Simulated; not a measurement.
# Ti₃In in the zone of its parent lattice

Ti₃In, hexagonal, space group P6₃/mmc (No. 194), a = 5.903 Å and c = 4.774 Å. Its primitive cell is four times as large as that of a simpler lattice with two atoms a cell, if the elements that take turns on its sites are counted as one. The map shows how much of each wave vector k of the small cell the states hold. For this picture levels are drawn 120 meV wide (full width at half height); bright means much weight. Taken from an LDA calculation by the program (a plane-wave cutoff of 420 eV and 6 × 6 × 8 k-points). Zero is the Fermi level. Labels are those of the small cell's zone, taken as ideal.

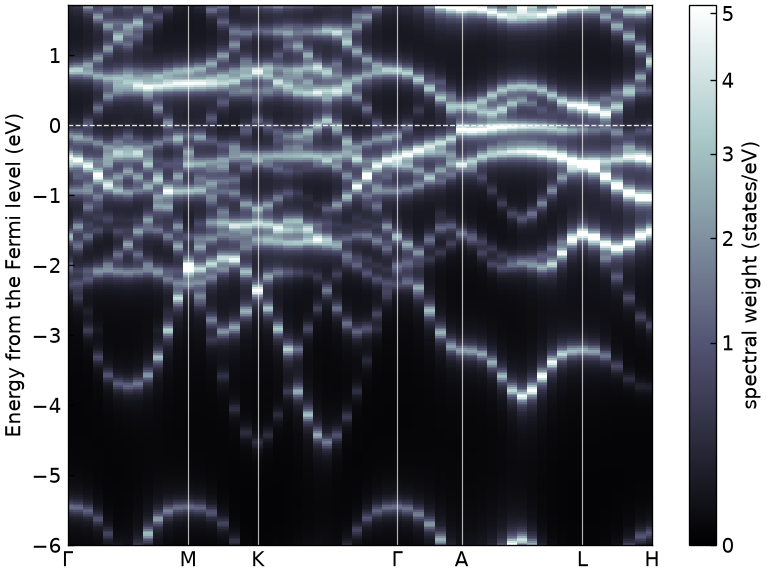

Between −5.0 eV and the Fermi level, 23 % of the weight lies in levels that hold at least 0.8 of a state (levels at one energy counted together), and 53 % in levels under half. Levels that share a state thus hold most of the filled weight in this range. Deeper bands aren't counted, and may be mixed less or more.

At this cell the functional itself gives a pressure of −7 GPa. Spin–orbit coupling is left out; with In it would split and shift some states. Whether Ti₃In takes this structure at room conditions isn't tested here.

Measured cost: 21 s on 4 threads of Arm Neoverse V2, shared host (SCF, states at listed k-points, bands and DOS, LDA, Ti3In, 8 atoms, k-mesh 6×6×8, cutoff 420 eV, dense mesh 12×12×10).
